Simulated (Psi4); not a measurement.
# CBrF3 (bromofluoroform): PBE/def2-SVP

What is the vertical singlet–triplet gap of CBrF3 (bromofluoroform) at PBE/def2-SVP? 

Program for the calculation: Psi4 1.11.

3 further runs of the same task are left out: 3 that didn't finish.

**The experiment to reproduce.**

From NIST CCCBDB, for the gas: dipole moment 0.64 D.

The results are compared with them further down.

### Step 1. Starting point

CBrF3 has 5 atoms, charge 0, and is taken as a singlet. SMILES: `FC(F)(F)Br`. Geometry: relaxed at PBE0-D4/def2-TZVP.

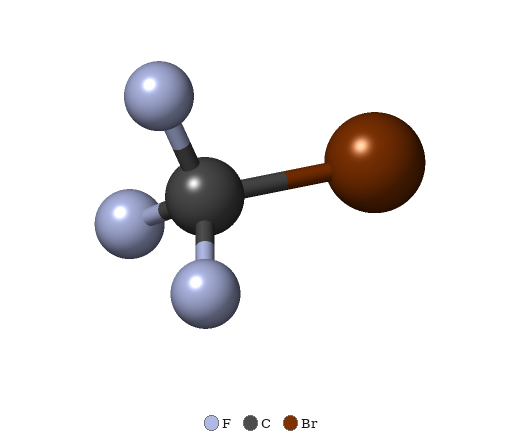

Viewed from a chosen angle; fluorine light blue, carbon dark grey, bromine brown.

### Step 2. The energy at PBE/def2-SVP

File input.in:

```
memory 2200 mb

molecule {
  F
  C 1 1.320815
  F 2 1.320811 1 108.8075
  F 2 1.320807 3 108.80662 1 118.40915
  Br 2 1.930939 4 110.12658 3 -120.79546
  units angstrom
  symmetry c1
  no_reorient
  no_com
}

set puream true
set e_convergence 1e-09
set d_convergence 1e-08
set scf_type pk
set dft_radial_points 99
set dft_spherical_points 590

e_tot, wfn = energy('pbe/def2-SVP', return_wfn=True)
```

The run is started by

```
$ psi4 -i input.in -o input.out -n 1
```

input.out:

```text
[...]
  Running in c1 symmetry.
[...]
  Nuclear repulsion =  368.321292142667971
[...]
  Multiplicity = 1
[...]
  Nalpha       = 34
  Nbeta        = 34
[...]
    Number of basis functions: 88
[...]
   @RKS iter   1: -2910.14588842609146   -1.01119e+00   1.68359e-02 ADIIS/DIIS
[...]
   @RKS iter  11: -2910.51249634339410    1.36424e-12   3.20055e-09 DIIS
[...]
    Orbital Energies [Eh]
    ---------------------
    Doubly Occupied:
       1A   -480.959425     2A    -61.801176     3A    -55.732240
       4A    -55.727821     5A    -55.727821     6A    -24.320764
       7A    -24.320663     8A    -24.320663     9A    -10.181697
      10A     -8.427250    11A     -6.309626    12A     -6.294618
      13A     -6.294618    14A     -2.510909    15A     -2.507064
      16A     -2.507064    17A     -2.495884    18A     -2.495884
      19A     -1.233037    20A     -1.138007    21A     -1.138006
      22A     -0.760846    23A     -0.633984    24A     -0.561296
      25A     -0.561296    26A     -0.525040    27A     -0.429301
      28A     -0.429300    29A     -0.395964    30A     -0.395964
      31A     -0.368164    32A     -0.351647    33A     -0.276574
      34A     -0.276574
[...]
  @RKS Final Energy: -2910.51249634339410
   => Energetics <=
    Nuclear Repulsion Energy =            368.3212921426679713
    One-Electron Energy =               -4783.3652082736034572
    Two-Electron Energy =                1631.9464921144003711
    DFT Exchange-Correlation Energy =    -127.4150723268594589
    Empirical Dispersion Energy =           0.0000000000000000
    VV10 Nonlocal Energy =                  0.0000000000000000
    Total Energy =                      -2910.5124963433941048
[...]
 Multipole Moments:
 ------------------------------------------------------------------------------------
     Multipole            Electronic (a.u.)      Nuclear  (a.u.)        Total (a.u.)
 ------------------------------------------------------------------------------------
 L = 1.  Multiply by 2.5417464519 to convert [e a0] to [Debye]
 Dipole X            :          4.3711793           -4.3224700            0.0487092
 Dipole Y            :          2.6053828           -2.5763501            0.0290326
 Dipole Z            :          1.8649812           -1.8441967            0.0207845
 Magnitude           :                                                    0.0603944
[...]
```

Run time: 7.2 s. Hardware: 1 thread of Intel Xeon 6975P-C (Granite Rapids), shared host; peak memory 0.87 GiB.

### Step 3. The triplet at the same level

File cbrf3.py:

```python
import psi4

psi4.set_memory(2200000000)
psi4.set_num_threads(1)
psi4.set_output_file('cbrf3.out', False)

molecule = psi4.geometry("""
0 3
F      0.037000     0.053990     1.362470
C      0.040800    -0.093400     0.049910
F     -0.703820    -1.138350    -0.263400
F      1.279480    -0.318030    -0.349770
Br    -0.653460     1.495800    -0.799190
units angstrom
symmetry c1
""")

options = {'basis': 'def2-SVP', 'reference': 'uks', 'puream': True, 'e_convergence': 1e-09, 'd_convergence': 1e-08, 'scf_type': 'pk', 'dft_radial_points': 99, 'dft_spherical_points': 590, 'maxiter': 100}
psi4.set_options(options)

energy_value, wavefunction = psi4.energy("pbe", return_wfn=True)
psi4.oeprop(wavefunction, "MULLIKEN_CHARGES", "DIPOLE", "LOWDIN_CHARGES", title="PBE")
print('E =', round(energy_value, 9))
```

The run is started by

```
$ python cbrf3.py
```

cbrf3.out, cut to the lines that bear on the results:

```text
[...]
  Running in c1 symmetry.
[...]
  Nuclear repulsion =  368.321308079113521
[...]
  Multiplicity = 3
[...]
  Nalpha       = 35
  Nbeta        = 33
[...]
    Number of basis functions: 88
[...]
   @UKS iter   1: -2909.96608025072237   -8.31377e-01   1.62099e-02 ADIIS/DIIS
[...]
   @UKS iter  40: -2910.28767591506403   -9.09495e-13   4.65969e-09 DIIS
[...]
   @S^2 Observed:                2.002229253E+00
[...]
  @UKS Final Energy: -2910.28767591506403
   => Energetics <=
    Nuclear Repulsion Energy =            368.3213080791135212
    One-Electron Energy =               -4783.0094251985601659
    Two-Electron Energy =                1631.8981970729087152
    DFT Exchange-Correlation Energy =    -127.4977558685265819
    Empirical Dispersion Energy =           0.0000000000000000
    VV10 Nonlocal Energy =                  0.0000000000000000
    Total Energy =                      -2910.2876759150640282
[...]
 Multipole Moments:
 ------------------------------------------------------------------------------------
     Multipole            Electronic (a.u.)      Nuclear  (a.u.)        Total (a.u.)
 ------------------------------------------------------------------------------------
 L = 1.  Multiply by 2.5417464519 to convert [e a0] to [Debye]
 Dipole X            :         -2.0595037            1.9269298           -0.1325739
 Dipole Y            :          4.7745875           -4.4108287            0.3637588
 Dipole Z            :         -2.5629231            2.3566745           -0.2062485
 Magnitude           :                                                    0.4386739
[...]
  Mulliken Charges: (a.u.)
   Center  Symbol    Alpha    Beta     Spin     Total
       1     F     4.58192  4.54914  0.03278 -0.13107
       2     C     3.13718  2.62510  0.51207  0.23772
       3     F     4.58189  4.54922  0.03267 -0.13110
       4     F     4.59092  4.53045  0.06047 -0.12137
       5    BR    18.10810 16.74608  1.36201  0.14582
   Total alpha = 35.00000, Total beta = 33.00000, Total charge =  0.00000
  Lowdin Charges: (a.u.)
   Center  Symbol    Alpha    Beta     Spin     Total
       1     F     4.54395  4.49889  0.04506 -0.04284
[...]
```

The script printed:

```text
E = -2910.287675915
```

Run time: 29 s. Hardware: 1 thread of Intel Xeon 6975P-C (Granite Rapids), shared host; peak memory 0.87 GiB.

### Step 4. Outcome

Level: PBE/def2-SVP.

```
                                        quantity           value
                           singlet: total energy  -2910.51250 Eh
                          singlet: dipole moment          0.15 D
                            singlet: HOMO energy        -7.53 eV
                            singlet: LUMO energy        -1.49 eV
                          singlet: HOMO–LUMO gap         6.03 eV
                           triplet: total energy  -2910.28768 Eh
                          triplet: dipole moment          1.11 D
     triplet: HOMO energy (highest over α and β)        -1.50 eV
                                   triplet: ⟨S²⟩           2.002
vertical energy of the triplet above the singlet        6.118 eV
```

What this shows: At this shape the triplet lies 6.12 eV (590 kJ/mol) above the singlet. At PBE/def2-SVP: The measured dipole moment is 0.64 D (NIST CCCBDB); the computed value is 0.49 D (76 %) too low. Mulliken charges (triplet) run from -0.13 on F3 to +0.24 on C2.
